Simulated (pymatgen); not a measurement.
# Site occupancy in a powder pattern: Ba for Ca in Ca₅Sb₃

Ca₅Sb₃ in the hexagonal space group P6₃/mcm; a = 9.031 Å and c = 7.025 Å. Kinematic patterns for X-rays of 0.7749 Å, with 10 %, 20 % and 30 % of the Ca atoms replaced at random by Ba. Each pattern is scaled to its strongest line.

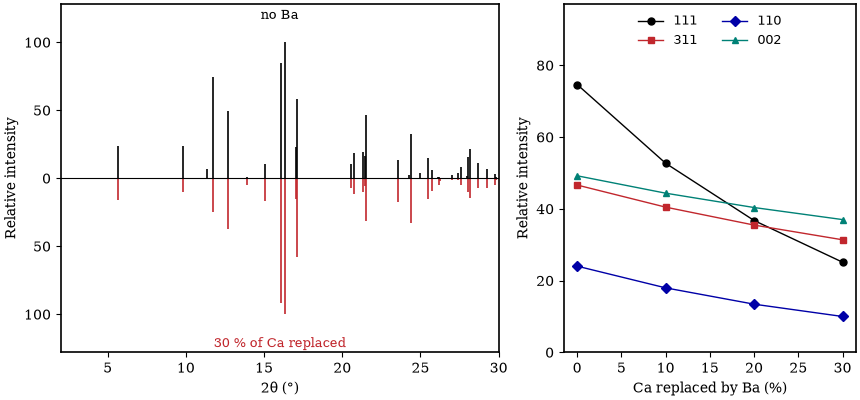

(111) at 11.71° changes most, from 75 % of the strongest line to 25 %. Ba has 56 electrons, Ca 20, so the site scatters X-rays more strongly, and lines in which it adds to or cancels the other atoms grow or fade. The cell was kept fixed, so the lines stay where they are; in a real solid solution the lattice constants would change too and shift them.

Values given without a source come from calculations.

What the underlying runs cost (pymatgen, X-ray powder pattern, Ca5Sb3): 4 runs, 1.1 s each, on 1 thread of AMD EPYC 9R45 (Zen 5), shared host.
